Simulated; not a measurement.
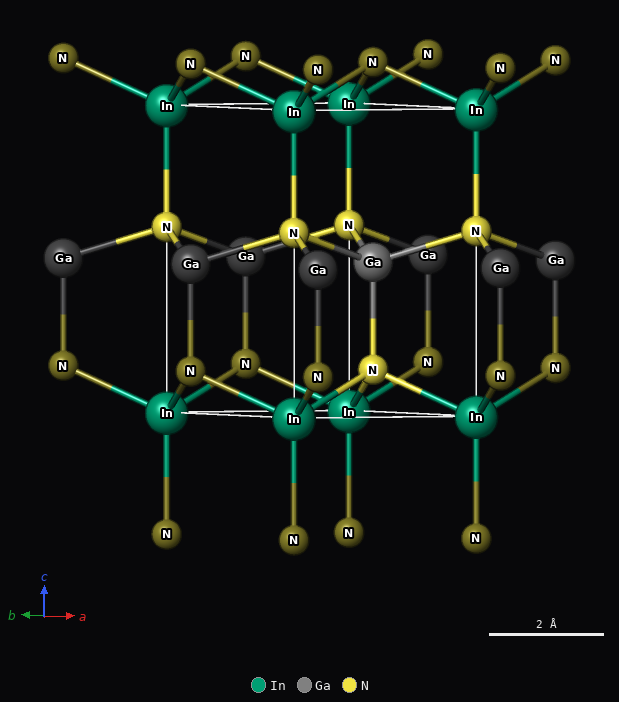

Figure 1. The input geometry (ball-and-stick view of the cell of the calculation, seen at an oblique angle; neighbours outside the cell are drawn fainter). Near neighbours in the crystal (not all of them lie inside the picture): In has 4 N at 2.07 to 2.14 Å; Ga has 4 N at 1.90 to 1.99 Å; N has 1 Ga at 1.90 Å and 3 In at 2.07 Å; N has 3 Ga at 1.99 Å and 1 In at 2.14 Å.

**Run report: InGaN₂, single-point calculation**

InGaN₂ (4 atoms in the cell), computed with DFT, LDA, plane waves, PAW, no spin polarisation.

The structure derives from a Materials Project entry.

**Log**
```
Engine: dft, x86_64-unknown-linux-gnu
Pseudopotentials: kind: paw
Pseudopotential: In, paw, valence charge 13, recommended cutoff 420 eV (normal), In.paw
Pseudopotential: Ga, paw, valence charge 13, recommended cutoff 420 eV (normal), Ga.paw
Pseudopotential: N, paw, valence charge 5, recommended cutoff 420 eV (normal), N.paw
Functional definition: SPW92
  exchange = slater_x
  correlation = pw_c
davidson cushion auto → on  (no smearing: the cushion is to keep the highest requested band from converging to the state above it; pin scf.eigensolver.cushion to override)
Crystal: 4 atoms, lattice volume = 51.165 Å³
Basis set: ecut = 420 eV, 1003 PW (Γ)
Bands: 22, of which v1, the nominal top of the filled ones, is band 18 counted from 1 (17 counted from 0)
Symmetry: 6 space group operations
Space group: P3m1 (ITA 156), of the structure as read, at distance tolerance 3.7e-5 Å
k-points: 131 of 1152 (time reversal used)
Non-local potential: In, projectors of the file, l = 0: 2, l = 1: 2, l = 2: 2, l = 3: 2
Non-local potential: Ga, projectors of the file, l = 0: 2, l = 1: 2, l = 2: 3, l = 3: 1
Non-local potential: N, projectors of the file, l = 0: 2, l = 1: 2, l = 2: 1
PAW form: soft (Blöchl's): semilocal exchange-correlation on the pseudo side does not see the compensation charge
PAW frozen core: In, regenerated for the run's functional, and the local potential with it (the file was generated under x = pbe(κ = 0.804, μ = 0.2195149727645171), c = pbe(β = 0.06672455060314922))
PAW frozen core: Ga, regenerated for the run's functional, and the local potential with it (the file was generated under x = pbe(κ = 0.804, μ = 0.2195149727645171), c = pbe(β = 0.06672455060314922))
PAW frozen core: N, regenerated for the run's functional, and the local potential with it (the file was generated under x = pbe(κ = 0.804, μ = 0.2195149727645171), c = pbe(β = 0.06672455060314922))
PAW one-centre angular grid: In, 590 points (default); XC on 64 Gauss nodes
PAW one-centre angular grid: Ga, 590 points (default); XC on 64 Gauss nodes
PAW one-centre angular grid: N, 110 points (default); XC on 64 Gauss nodes
Initial density: superposition of atomic densities (chi_scale 0.3, normalization cell, long waves kept (reshape's long-wave potential 0.20 eV rms))
Initial wavefunctions: pseudopotential atomic-orbital guess
Functional: x = slater, c = lda
SCF iter   1: F=—  HF=-9915.550917 eV  |F-HF|=—  |Δ(HF+E_count)|=         —  Δρ=1.28e-1  dr2=8.50e0  ethr=1.00e-1  ⟨swp⟩=4.4  Hψ=9058  notcnv=0
preconditioner: auto → Resta (q_TF=auto, 2.573 Å⁻¹)  ε∞=4.2  [insulator: Δε(μ)=0.169 eV  Ē_g=17.488 eV  n_scr=22 (ndim 8)  ℏωp=31.1 eV  f_vac=0.000  ε∞_Penn≈4.2]
iter 2 solved again at ethr=2.04e-3 eV; its pass at ethr=2.36e-2 eV (dr2=7.36e-1 eV) is discarded
SCF iter   2: F=—  HF=-9913.187371 eV  |F-HF|=—  |Δ(HF+E_count)|=    2.36e0  Δρ=3.50e-2  dr2=6.89e-1  ethr=2.04e-3  ⟨swp⟩=3.0  Hψ=13989  notcnv=0  defer=1
SCF iter   3: F=—  HF=-9912.906343 eV  |F-HF|=—  |Δ(HF+E_count)|=   2.81e-1  Δρ=1.75e-2  dr2=1.91e-1  ethr=1.91e-3  ⟨swp⟩=2.3  Hψ=6199  notcnv=0  defer=3
automatic band count: iteration 3 solves 21 bands in place of 22: the levels show a gap, and the empty bands left out lie too high to hold charge; the band table lists the bands solved (type scf.n_extra_bands for more)
SCF iter   4: F=—  HF=-9912.824209 eV  |F-HF|=—  |Δ(HF+E_count)|=   8.21e-2  Δρ=6.37e-3  dr2=1.64e-2  ethr=5.30e-4  ⟨swp⟩=4.4  Hψ=8328  notcnv=0  defer=76
SCF iter   5: F=—  HF=-9912.822258 eV  |F-HF|=—  |Δ(HF+E_count)|=   1.95e-3  Δρ=2.52e-3  dr2=3.83e-3  ethr=4.55e-5  ⟨swp⟩=3.4  Hψ=8271  notcnv=0  defer=6
SCF iter   6: F=—  HF=-9912.821936 eV  |F-HF|=—  |Δ(HF+E_count)|=   3.22e-4  Δρ=1.13e-3  dr2=4.73e-4  ethr=1.06e-5  ⟨swp⟩=3.0  Hψ=6556  notcnv=0
SCF iter   7: F=—  HF=-9912.821907 eV  |F-HF|=—  |Δ(HF+E_count)|=   2.82e-5  Δρ=3.01e-4  dr2=4.72e-5  ethr=1.31e-6  ⟨swp⟩=3.1  Hψ=8279  notcnv=0
SCF iter   8: F=—  HF=-9912.821902 eV  |F-HF|=—  |Δ(HF+E_count)|=   4.96e-6  Δρ=1.45e-4  dr2=8.31e-6  ethr=1.31e-7  ⟨swp⟩=4.0  Hψ=8478  notcnv=0
SCF iter   9: F=—  HF=-9912.821900 eV  |F-HF|=—  |Δ(HF+E_count)|=   2.41e-6  Δρ=5.07e-5  dr2=1.72e-6  ethr=2.31e-8  ⟨swp⟩=3.0  Hψ=8319  notcnv=0
SCF iter  10: F=—  HF=-9912.821900 eV  |F-HF|=—  |Δ(HF+E_count)|=   3.89e-7  Δρ=1.80e-5  dr2=1.47e-7  ethr=4.79e-9  ⟨swp⟩=3.0  Hψ=6775  notcnv=0
SCF iter  11: F=-9912.821900 eV  HF=-9912.821900 eV  |F-HF|=1.74e-8  |Δ(HF+E_count)|=   3.76e-8  Δρ=6.79e-6  dr2=2.13e-8  ethr=4.09e-10  ⟨swp⟩=4.0  Hψ=8507  notcnv=0  defer=3
SCF 1 converged in 11 iterations: F = -9912.821900 eV  dr2 = 2.13e-8
  Residual-converged pass: ⟨swp⟩=3.0  Hψ=7910  notcnv=0  max |occ|·‖R‖ = 5.8e-6 eV (tolerance 6.7e-6 eV)  dr2=2.15e-8  dr2_onsite=9.09e-9  max |Δocc| = 0.0e0
  greatest PAW one-centre occupation: 0.996 electrons in one spin orbital (limit 2), on the Ga atom at site 1 (counted from 0), in its partial waves of l = 2
```

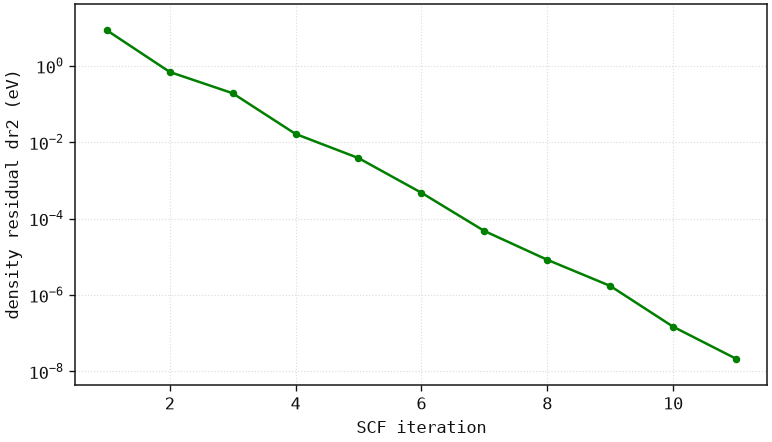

Figure 2. Convergence of the self-consistent field: density residual dr2 against the SCF iteration. The residual falls at every step.

```
SCF converged after 11 iterations
Free energy (F): -9912.821900 eV
Harris-Foulkes:  -9912.821900 eV  (|F-HF|=1.74e-8)
Internal energy: -9912.821900 eV  (E = F + TS)
E sigma→0 (E₀):  -9912.821900 eV
Fermi energy:    10.178034 eV
--- Per-component energies (eV) ---
  E_band       = 3.629945
  E_kinetic    = 624.052600
  E_local      = -3187.591042  (includes V_loc(G=0)·N_el)
  E_nonlocal   = 897.443874
  E_hartree    = 1375.314408
  E_xc         = -400.556616
  E_vxc        = -311.094316  (∫ρ·V_xc dr)
  E_paw        = -6172.094518  (= ΣΔE_a)
  E_vpaw       = -769.812878  (= ΣTr[D̂ρ^β])
  E_aug_tail   = 0.000099  (compensation charges beyond the density's cutoff)
  E_ewald      = -3051.563811
  E_core_change = 2.173104  (= ΣΔE_core)
  E_smearing   = -0.000000  (= −TS)
  E_closure    = -0.000000  (closes the sum)
  Σ components = -9912.821900   (vs F -9912.821900, Δ=0.00e0)
--- Forces (eV/Å), atoms counted from 1 ---
  atom   1  In    -0.00000000    -0.00000000    -0.00030143
  atom   2  Ga     0.00000000     0.00000000     0.00016617
  atom   3  N     -0.00000000    -0.00000000     0.00009856
  atom   4  N     -0.00000000    -0.00000000    -0.00015453
  max |Σ_I F_I| component: 1.91e-4 eV/Å
--- Stress (GPa, compression-positive) ---
        2.999791       0.000000      -0.000000
        0.000000       2.999791      -0.000000
       -0.000000      -0.000000       3.000207
  P = ⅓ Tr σ = 2.9999 GPa (29.999 kbar)
--- Band table (eV; the first three rows and the last of 131) ---
  k-point 0: bands = ["-5.4820", "-5.0555", "-3.6971", "-3.6971", "-3.6226", "-3.5073", "-3.5073", "-3.2891", "-3.2891", "-2.8286", "-2.8286", "-1.4987", "3.1452", "8.8492", "8.8492", "9.8061", "10.1780", "10.1780", "10.6980", "13.6565", "17.7222"]
  k-point 1: bands = ["-5.4530", "-5.0516", "-3.6973", "-3.6973", "-3.6006", "-3.5096", "-3.5096", "-3.2862", "-3.2862", "-2.8293", "-2.8293", "-1.6818", "3.4279", "8.8786", "8.8786", "9.2179", "10.1442", "10.1442", "11.2317", "13.6555", "17.6069"]
  k-point 2: bands = ["-5.3797", "-5.0424", "-3.6977", "-3.6977", "-3.5239", "-3.5151", "-3.5151", "-3.2794", "-3.2794", "-2.8309", "-2.8309", "-2.1090", "4.1508", "8.2849", "8.9577", "8.9577", "10.0562", "10.0562", "11.9801", "13.6439", "17.2985"]
  k-point 130: bands = ["-5.1819", "-4.8086", "-3.6017", "-3.5653", "-3.5646", "-3.4982", "-3.1628", "-3.0581", "-2.9604", "-2.9065", "-1.4286", "-0.5051", "3.7945", "4.5343", "5.7784", "6.4125", "8.2175", "8.7568", "15.6450", "15.6813", "15.9839"]
```

The run was set up as follows.

**Input file**
```yaml
crystal:
  lattice:
    - [3.2991597649, 0.0, 0.0]
    - [-1.6495798824, 2.8571561676, 0.0]
    - [0.0, 0.0, 5.4279871695]
  atoms:
    - { symbol: In, position: [0.0, 0.0, 0.9960082316] }
    - { symbol: Ga, position: [0.6666666667, 0.3333333333, 0.4961718132] }
    - { symbol: "N", position: [0.6666666667, 0.3333333333, 0.1470014347] }
    - { symbol: "N", position: [0.0, 0.0, 0.6024175206] }
basis:
  ecutwfc: 420
  precision: f64
kpoints:
  mp_grid: { grid: [12, 12, 8] }
hamiltonian:
  xc: lda
scf:
  occupations: { method: fixed }
  eigensolver: { kind: davidson }
  initial_density: { chi_scale: 0.3 }
output:
  forces: true
  eigenvalues: true
  stress: true
```

Command:
```bash
dft run input.yaml --threads 1 --pin off --max-ram 3072MiB --backend cpu --events-out ev --progress --plain --runs-dir out
```

**Results in brief**

```tsv
quantity	value
outcome	converged
space group (tolerance 0.01 Å)	P3m1 (156)
electrons treated	36
free energy	−9912.8219 eV
Fermi energy	10.178 eV
gap on the k-point mesh	0.52 eV
pressure	3.00 GPa
largest force (length of the vector)	under 0.001 eV/Å
hardware	1 thread of AMD EPYC (Zen 5), 32 GiB of memory available, shared host
wall time	7.6 s
peak memory	0.41 GiB
```

**Remarks**

Settings chosen away from the usual ones: scf.eigensolver.kind set to davidson; basis.precision set to f64; scf.initial_density.chi_scale set to 0.3.
